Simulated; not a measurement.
# H_i (8-fold void) in SiO2 (P3_221), charge +1, part 2 of 3

How does the lattice of SiO2 (P3_221) respond to H_i (8-fold void) at charge +1, and which states lie at the filling edge? The model is a cell of 72 host atoms with 1 H put in.

Plane-wave PAW DFT, PBEsol, HSE06 and PBE0; relaxation and single points of a defect supercell at fixed charge in a uniform background.

So far: The starting structure; Relaxation, PBEsol.

### Step 2. Relaxation, PBEsol (continued)

Level of this step: plane-wave PAW DFT, PBEsol; relaxation of all atoms of a supercell at fixed charge in a uniform background; PAW set soft_1.

The steps of the relaxation:

```csv
step,energy less that of the first step (eV),largest force component (eV/Å)
1,0.0000,5.5338
2,-2.0115,3.6012
3,-3.5297,0.9787
4,-3.9574,1.5256
5,-4.4720,2.0831
6,-5.1261,2.5947
7,-5.8732,2.6594
8,-6.4689,1.9917
9,-6.4404,5.4898
10,-6.7194,1.6115
11,-6.8794,0.1367
12,-6.9270,0.1523
13,-6.9542,0.2526
14,-6.9672,0.2962
15,-6.9862,0.1204
16,-6.9910,0.1359
17,-6.9921,0.0958
18,-6.9923,0.0513
19,-6.9930,0.0138
20,-6.9930,0.0137
```

Relaxation step 9 was tried and not accepted.

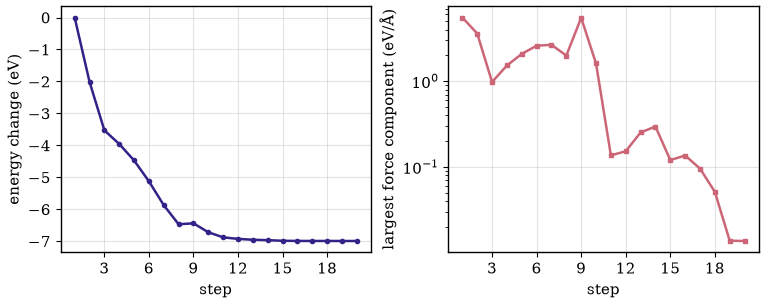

Energy and largest force along the relaxation.

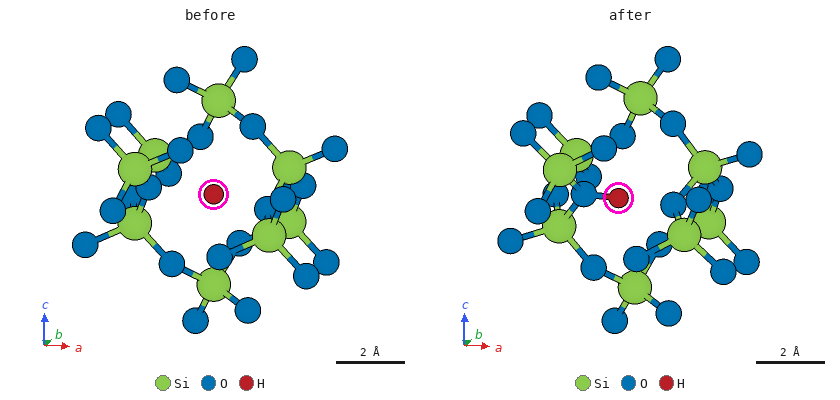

Before and after: the atoms that start within 5 Å of the centre. H73, which moves most, is ringed if it is among them.

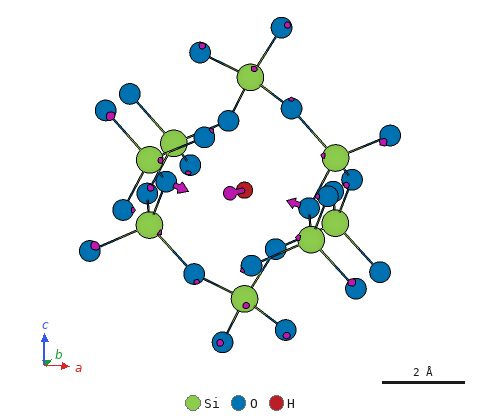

Displacements in the relaxation from the typed sites near the centre, scaled, the mean shift taken out; the longest in the cell stands for 1.51 Å.

The atoms that moved most (Å, from the sites as typed, ahead of the random displacement, the mean shift of all atoms taken out):

| atom | dx | dy | dz | length |
| --- | --- | --- | --- | --- |
| H73 | 0.495 | -1.427 | 0.012 | 1.511 |
| O59 | 0.432 | 0.143 | -0.165 | 0.483 |
| O7 | -0.331 | -0.257 | 0.130 | 0.439 |
| O69 | -0.046 | 0.255 | -0.152 | 0.300 |
| O58 | 0.235 | -0.114 | 0.142 | 0.297 |
| O17 | -0.018 | -0.220 | -0.131 | 0.257 |
| O9 | -0.191 | 0.111 | 0.108 | 0.246 |
| O50 | -0.230 | -0.047 | 0.014 | 0.236 |

The largest force component ends at 0.0137 eV/Å, within the tolerance of 0.02 eV/Å. The energy fell by 6.99 eV, counted from the randomly displaced start.

Neighbours of H73 at the end:

| atom | distance (Å) |
| --- | --- |
| O59 | 1.041 |
| O7 | 1.644 |
| Si65 | 2.347 |
| Si39 | 2.380 |
| O71 | 2.532 |
| O22 | 2.640 |
| O45 | 2.646 |
| Si3 | 2.709 |

Among the atoms that came to bonding distance: O59–H73 1.04 Å (from 2.28).

### Step 3. Geometry, HSE06

A change of functional changes the forces, most of all where a carrier localises, so the structure is relaxed again under HSE06.

The sampling is now the zone centre alone.

The input, qp1.hrelax/input.yaml:

```yaml
crystal:
  checkpoint: "../qp1.relax.run"
  host: checkpoint
total_charge: 1
basis:
  ecutwfc: 420
  xc_grid: 2
hamiltonian:
  xc: hse06
  pseudopotentials: { kind: paw, paw: { folder: soft_1 } }
kpoints:
  mp_grid: { grid: [1, 1, 1] }
scf:
  occupations: { method: fixed }
  max_iter: 60
output:
  forces: true
  charged_corrections:
    epsilon: [2.49, 2.49, 2.52]
    static_epsilon: [4.63, 4.63, 4.85]
    defect_position: [1.0, 0.17373, 0.416667]
relax:
  f_tol: 0.03
  max_steps: 40
  escape_saddle: false
checkpoint:
  read: "../qp1.relax.run"
  write: "../qp1.hrelax.run"
  compress: false
  write_wavefunctions: true
  write_every: 100000
```

The run is started by

```bash
$ dft run input.yaml --threads 8 --pin off --max-ram 18841MiB --backend cpu --events-out ev --progress --plain --runs-dir out
```

Numbers of over 12 decimals in the logs are rounded to 6 here.

What it wrote:

```text
[...]
Warning: checkpoint.read: hamiltonian.xc differs: saved pbesol, current hse06; the SCF iterates under this deck's functional from the saved state
crystal.checkpoint: the structure is that of <dir>, a `relax` run, at its step 20: its result, under pbesol at a charge of 1 e; 73 atoms read, 0 with a starting moment; this deck's functional is hse06; crystal.structure_sha256 for this input is
exact exchange: scf.exx.singularity resolves to wigner_seitz, which cuts the screened interaction at the faces of the exchange supercell's Wigner-Seitz cell, so that each pair interacts once, at the shortest of its separations (the periodic images that this [...]
[...]
davidson cushion auto → on  (no smearing: the cushion is to keep the highest requested band from converging to the state above it; pin scf.eigensolver.cushion to override)
Crystal: 73 atoms, lattice volume = 923.038 Å³
Basis set: ecut = 420 eV, 18049 PW (Γ), exchange–correlation on 144×144×150 points (8 copies of the dense FFT grid, shifted against one another)
Bands: 265, of which v1, the nominal top of the filled ones, is band 192 counted from 1 (191 counted from 0)
Symmetry: 1 space group operations
[...]
k-points: 1
[...]
SCF iter   3: F=—  HF=-42598.160064 eV  |F-HF|=—  |Δ(HF+E_count)|=   3.76e-2  Δρ=5.13e-4  dr2=1.01e-3  ethr=2.92e-7  ⟨swp⟩=5.0  Hψ=1555  notcnv=0
eigensolver tolerance schedule: the retry pair's looser diagonalisation over-reported the residual by 0.11 of it (diagonalisation noise at 0.11 of the residual, at the tolerance the schedule requests for it); [...]
SCF iter   4: F=—  HF=-42598.160279 eV  |F-HF|=—  |Δ(HF+E_count)|=   2.15e-4  Δρ=2.81e-4  dr2=6.46e-4  ethr=2.64e-7  ⟨swp⟩=4.0  Hψ=771  notcnv=0
[...]
SCF iter   8: F=-42598.159422 eV  HF=-42598.159422 eV  |F-HF|=3.51e-8  |Δ(HF+E_count)|=   5.41e-7  Δρ=3.70e-6  dr2=9.38e-8  ethr=4.75e-10  ⟨swp⟩=4.0  Hψ=712  notcnv=0
SCF 1 converged in 8 iterations: F = -42598.159422 eV  dr2 = 9.38e-8
[...]
Exchange kernel: α = 0.2500, screened, ω = 0.2079 Å⁻¹, Wigner–Seitz truncation, v(0) = 894.8054 eV·Å³, q-mesh 1×1×1, nearest image of the exchange supercell L = 9.90 Å, pair-density grid 45×45×54, without the augmentation charges, whose exchange is taken in [...]
Frozen-core exchange: fock
[...]
SCF iter   6: F=-42606.227529 eV  HF=-42606.227532 eV  |F-HF|=3.51e-6  |Δ(HF+E_count)|=   7.95e-5  Δρ=2.76e-5  dr2=1.06e-5  ethr=3.49e-8  ⟨swp⟩=4.0  Hψ=841  notcnv=0
SCF 2 stopped early in 6 iterations: F = -42606.227529 eV  dr2 = 1.06e-5
  Residual-converged pass: ⟨swp⟩=4.0  Hψ=829  notcnv=0  max |occ|·‖R‖ = 5.4e-6 eV (tolerance 6.7e-6 eV)  dr2=1.09e-5  dr2_onsite=3.26e-7  max |Δocc| = 0.0e0
hybrid outer 1: dexx = +1.350e-1 eV, tail = 1.51e-4 eV
SCF iter   1: F=—  HF=-42606.226470 eV  |F-HF|=—  |Δ(HF+E_count)|=         —  Δρ=4.19e-5  dr2=9.48e-6  ethr=1.97e-7  ⟨swp⟩=7.0  Hψ=757  notcnv=0
[...]
SCF iter   4: F=-42606.226470 eV  HF=-42606.226470 eV  |F-HF|=2.67e-8  |Δ(HF+E_count)|=   7.91e-8  Δρ=2.10e-6  dr2=3.12e-8  ethr=7.25e-11  ⟨swp⟩=4.0  Hψ=801  notcnv=0
SCF 3 converged in 4 iterations: F = -42606.226470 eV  dr2 = 3.12e-8
[...]
hybrid outer 2: dexx = +2.066e-6 eV, tail = 9.20e-8 eV, Δε = 1.03e-3 eV (about 2.58e-5 eV left of the loop's levels), ΔF = 2.26e-3 eV/Å (tail 2.92e-4)
relax step   1: F+E_penalty+E_count = -42606.22647036 eV  Δ(F+E_penalty+E_count) = +0.000e0 eV  max|allowed force component| = 5.962e-1 eV/Å  Δτ_max = 0.0000 Å  (18 SCF iters, accepted)
[...]
relax step   2: F+E_penalty+E_count = -42606.29809078 eV  Δ(F+E_penalty+E_count) = -7.162e-2 eV  max|allowed force component| = 4.421e-1 eV/Å  Δτ_max = 0.0197 Å  (8 SCF iters, dr2 threshold 2.22e-5 eV, accepted)
relax step   3: F+E_penalty+E_count = -42606.34222092 eV  Δ(F+E_penalty+E_count) = -4.413e-2 eV  max|allowed force component| = 1.189e0 eV/Å  Δτ_max = 0.0818 Å  (10 SCF iters, dr2 threshold 1.22e-5 eV, accepted)
relax step   4: F+E_penalty+E_count = -42606.39122361 eV  Δ(F+E_penalty+E_count) = -4.900e-2 eV  max|allowed force component| = 7.149e-1 eV/Å  Δτ_max = 0.0881 Å  (9 SCF iters, dr2 threshold 1.00e-4 eV, accepted)
relax step   5: F+E_penalty+E_count = -42606.43728017 eV  Δ(F+E_penalty+E_count) = -4.606e-2 eV  max|allowed force component| = 1.326e-1 eV/Å  Δτ_max = 0.0983 Å  (9 SCF iters, dr2 threshold 1.00e-4 eV, accepted)
relax step   6: F+E_penalty+E_count = -42606.44009717 eV  Δ(F+E_penalty+E_count) = -2.817e-3 eV  max|allowed force component| = 1.142e-1 eV/Å  Δτ_max = 0.0165 Å  (10 SCF iters, dr2 threshold 1.10e-6 eV, accepted)
[...]
relax step   7: F+E_penalty+E_count = -42606.44160899 eV  Δ(F+E_penalty+E_count) = -1.512e-3 eV  max|allowed force component| = 2.348e-2 eV/Å  Δτ_max = 0.0141 Å  (10 SCF iters, accepted)
hybrid SCF converged: 2 outer / 10 inner (+0 warm-up), last move |dexx| = 3.87e-6 eV, tail = 5.75e-8 eV
Stability not checked: this state was not tested for a lower state beside it, because the functional holds exact exchange (a hybrid, or Hartree-Fock), whose exchange loop this test does not read (fock_operator; see scf.lower_state_search)
Free energy (F): -42606.441609 eV
[...]
Internal energy: -42606.441609 eV  (E = F + TS)
E sigma→0 (E₀):  -42606.441609 eV
Fermi energy:    1.074364 eV
[...]
--- Forces (eV/Å), atoms counted from 1 ---
  atom   1  Si    -0.00752659    -0.00956274     0.00392843
  atom   2  Si     0.00150608    -0.00077376     0.00633294
  [... 1 atom left out ...]
  atom   4  O      0.00142999    -0.00285571    -0.00299520
  [... 2 atoms left out ...]
  atom   7  O      0.00075910     0.00751178     0.00050410
  [... 3 atoms left out ...]
  atom  11  Si    -0.00432133     0.00011504    -0.00320974
  [... 3 atoms left out ...]
  atom  15  O     -0.00973258    -0.00102887     0.00194853
  [... 23 atoms left out ...]
  atom  39  Si     0.02347831    -0.00920105     0.01103675
  [... 3 atoms left out ...]
  atom  43  O     -0.00170157     0.00028430     0.00556554
  [... 1 atom left out ...]
  atom  45  O      0.00246745    -0.00153298    -0.00357582
  [... 7 atoms left out ...]
  atom  53  O      0.00385727     0.00057766     0.00346476
  [... 5 atoms left out ...]
  atom  59  O     -0.01727374    -0.02109983    -0.00726115
  [... 13 atoms left out ...]
  atom  73  H      0.00652605     0.00209014     0.00103205
  max |Σ_I F_I| component: 3.53e-4 eV/Å
[...]
--- Band table (eV) ---
[...]
guard bands above this table: 25 of the run's 265 bands. The solve was not asked for them (output.publish_guard_bands: true or output.eigenvalues: true publishes all)
--- Relaxed structure (7 steps of the walk, 7 accepted, 0 SCFs on fresh bases) ---
  F+E_penalty+E_count = -42606.44160899 eV   max|allowed force component| = 2.348e-2 eV/Å
  atoms:
    - { symbol: Si, position: [0.000892, 0.249367, 0.158801] }
    - { symbol: Si, position: [0.265651, 0.269586, -0.005727] }
    [... 1 atom left out ...]
    - { symbol: O, position: [0.073596, 0.373841, 0.269061] }
    [... 2 atoms left out ...]
    - { symbol: O, position: [0.167753, 0.108059, 0.402962] }
    [... 3 atoms left out ...]
    - { symbol: Si, position: [0.252171, 0.254716, 0.500653] }
    [... 3 atoms left out ...]
    - { symbol: O, position: [0.129762, 0.211311, 0.611317] }
    [... 23 atoms left out ...]
    - { symbol: Si, position: [0.744474, 0.006381, 0.325409] }
    [... 3 atoms left out ...]
    - { symbol: O, position: [0.712480, 0.121852, 0.404196] }
    [... 1 atom left out ...]
    - { symbol: O, position: [0.870620, 0.084775, 0.219614] }
    [... 7 atoms left out ...]
    - { symbol: O, position: [0.927212, 0.299530, 0.563923] }
    [... 5 atoms left out ...]
    - { symbol: O, position: [0.837712, 0.938026, 0.423861] }
    [... 13 atoms left out ...]
    - { symbol: H, position: [-0.046384, -0.001606, 0.416606] }
```

The job ended after 4.6 min (8 threads of Arm Neoverse V2, shared host; peak memory 2.2 GiB).

Relaxation path:

```csv
step,energy less that of the first step (eV),largest force component (eV/Å)
1,0.0000,0.5962
2,-0.0716,0.4421
3,-0.1158,1.1894
4,-0.1648,0.7149
5,-0.2108,0.1326
6,-0.2136,0.1142
7,-0.2151,0.0235
```

The atoms that moved most (Å):

| atom | dx | dy | dz | length |
| --- | --- | --- | --- | --- |
| H73 | -0.079 | -0.074 | -0.005 | 0.109 |
| O7 | 0.082 | 0.040 | -0.011 | 0.092 |
| O33 | -0.050 | 0.011 | -0.047 | 0.069 |
| O17 | -0.017 | 0.045 | 0.047 | 0.067 |
| O59 | -0.043 | -0.050 | -0.011 | 0.067 |
| O63 | 0.009 | 0.050 | 0.044 | 0.067 |
| O32 | 0.007 | -0.042 | -0.044 | 0.061 |
| O71 | -0.056 | -0.012 | 0.019 | 0.060 |

The largest force component ends at 0.0235 eV/Å, within the tolerance of 0.03 eV/Å. The energy fell by 0.22 eV.

Neighbours of H73 at the end:

```
atom  distance (Å)
 O59         0.997
  O7         1.841
Si65         2.307
Si39         2.332
 O71         2.512
 O45         2.589
 O22         2.662
 Si3         2.817
```

### Step 4. Single point on the relaxed structure

This run also reports how far each state near the gap is spread.

The input, qp1.hyb/input.yaml:

```yaml
crystal:
  checkpoint: "../qp1.hrelax.run"
  host: checkpoint
total_charge: 1
basis:
  ecutwfc: 420
  xc_grid: 2
hamiltonian:
  xc: hse06
  pseudopotentials: { kind: paw, paw: { folder: soft_1 } }
kpoints:
  mp_grid: { grid: [1, 1, 1] }
scf:
  occupations: { method: fixed }
  max_iter: 60
output:
  forces: true
  charged_corrections:
    epsilon: [2.49, 2.49, 2.52]
    static_epsilon: [4.63, 4.63, 4.85]
    defect_position: [1.0, 0.17373, 0.416667]
  eigenvalues: true
  eigenstates: { localisation: true }
  populations: true
checkpoint:
  read: "../qp1.hrelax.run"
  write: "../qp1.hyb.run"
  compress: false
  write_wavefunctions: false
  write_every: 100000
```

What it wrote:

```text
[...]
Crystal: 73 atoms, lattice volume = 923.038 Å³
Basis set: ecut = 420 eV, 18049 PW (Γ), exchange–correlation on 144×144×150 points (8 copies of the dense FFT grid, shifted against one another)
Bands: 265, of which v1, the nominal top of the filled ones, is band 192 counted from 1 (191 counted from 0)
Symmetry: 1 space group operations
[...]
k-points: 1
[...]
Stability of the state it starts from, as read at its close in the unpolarized treatment: not read, because the functional holds exact exchange (a hybrid, or Hartree-Fock), whose exchange loop this test does not read (fock_operator)
[...]
Frozen-core exchange: fock
[...]
SCF iter   2: F=-42606.441609 eV  HF=-42606.441609 eV  |F-HF|=2.11e-10  |Δ(HF+E_count)|=  5.46e-10  Δρ=9.65e-7  dr2=3.10e-9  ethr=1.95e-12  ⟨swp⟩=4.0  Hψ=814  notcnv=0
SCF 1 converged in 2 iterations: F = -42606.441609 eV  dr2 = 3.10e-9
[...]
[... 7 atoms left out ...]
  atom  53  O      0.00381515     0.00044835     0.00344169
  [... 5 atoms left out ...]
  atom  59  O     -0.01674361    -0.02033715    -0.00719246
  [... 13 atoms left out ...]
  atom  73  H      0.00655739     0.00211082     0.00102418
  max |Σ_I F_I| component: 4.72e-4 eV/Å
[...]
F Makov-Payne    = n/a  (the rows are of the electrons' constant alone; dft place-levels tells what screens the charge)
[...]
--- Band table (eV) ---
[...]
--- Löwdin populations: 73 sites ---
  site symbol       q [e]
     0     Si      2.1959
     1     Si      2.1948
  [... 1 atom left out ...]
     3      O      6.7855
[...]
6      O      6.7912
[...]
10     Si      2.2047
[...]
14      O      6.7895
[...]
38     Si      2.1862
  [... 3 atoms left out ...]
    42      O      6.7746
  [... 1 atom left out ...]
    44      O      6.7817
  [... 7 atoms left out ...]
    52      O      6.7859
  [... 5 atoms left out ...]
    58      O      6.6557
  [... 13 atoms left out ...]
    72      H      0.5569
  spilling = 0.013757 (of n_electrons = 384.000000)
[key lines of the parts left out:]
Free energy (F): -42606.441609 eV
Fermi energy:    1.074359 eV
```

Elapsed: 40 s, on 8 threads; peak memory 2.3 GiB; 4.9 min of CPU time.

Reading the cycles: dr2 is the Hartree energy of the density residual (eV), the measure of convergence; HF is the Harris–Foulkes estimate of the energy, which meets the free energy F at convergence.

From eigenstates.tsv, first k-point; energies on the run's zero. The participation number counts the atoms that a state is spread over, of 73; bands count from 0.

| spin | band | energy (eV) | occupation | participation | largest share on | share |
| --- | --- | --- | --- | --- | --- | --- |
| both | 186 | 0.899 | 2.00 | 24.1 | O62 | 0.09 |
| both | 187 | 0.919 | 2.00 | 21.9 | O18 | 0.10 |
| both | 188 | 0.941 | 2.00 | 24.4 | O32 | 0.09 |
| both | 189 | 1.044 | 2.00 | 28.3 | O16 | 0.07 |
| both | 190 | 1.060 | 2.00 | 31.8 | O13 | 0.07 |
| both | 191 | 1.074 | 2.00 | 22.8 | O14 | 0.08 |
| both | 192 | 8.668 | 0.00 | 63.4 | H73 | 0.03 |
| both | 193 | 10.490 | 0.00 | 34.1 | H73 | 0.09 |
| both | 194 | 10.684 | 0.00 | 49.7 | O69 | 0.05 |
| both | 195 | 10.988 | 0.00 | 46.9 | O23 | 0.04 |
| both | 196 | 11.028 | 0.00 | 47.6 | O15 | 0.05 |

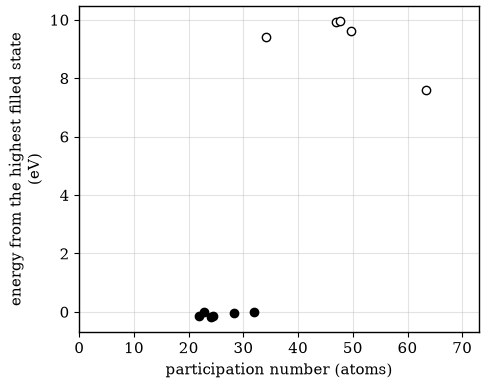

States next to the filling edge at the first k-point: energy against spread. Filled marks are occupied, open marks empty.

Under HSE06 at the zone centre alone, the highest filled state is spread over 23 of 73 atoms, and the lowest empty one, 7.59 eV above it, is spread over 63 of 73 atoms.

Löwdin populations of the atoms near the centre, and their excess over far atoms of the same element, which can also hold differences between inequivalent host sites (the log counts sites from 0):

| atom | distance from the centre (Å) | electrons | excess |
| --- | --- | --- | --- |
| H73 | 1.56 | 0.557 | - |
| O7 | 2.07 | 6.791 | 0.008 |
| O59 | 2.07 | 6.656 | -0.128 |
| O53 | 2.35 | 6.786 | 0.002 |
| O4 | 2.36 | 6.786 | 0.002 |
| Si11 | 2.39 | 2.205 | 0.010 |
| O15 | 2.41 | 6.789 | 0.006 |
| O45 | 2.43 | 6.782 | -0.002 |

[end of part 2 of 3]

[Logs are printed without paths, hosts, clocks, repeated set-up lines and the standing remarks that a program may print on its own settings, such as how far it seeks lower states.]

[Hosts, paths, dates, database ids (printed as entryN), source tags and the programs' standing remarks are cut or masked in the printed files.]

[A defect's name tells the site on which it was built; relaxed atoms can leave that site.]

[For some hosts the program warned that the k-mesh of the response run may be too coarse for force constants and the static dielectric constant; such warnings are not shown here.]
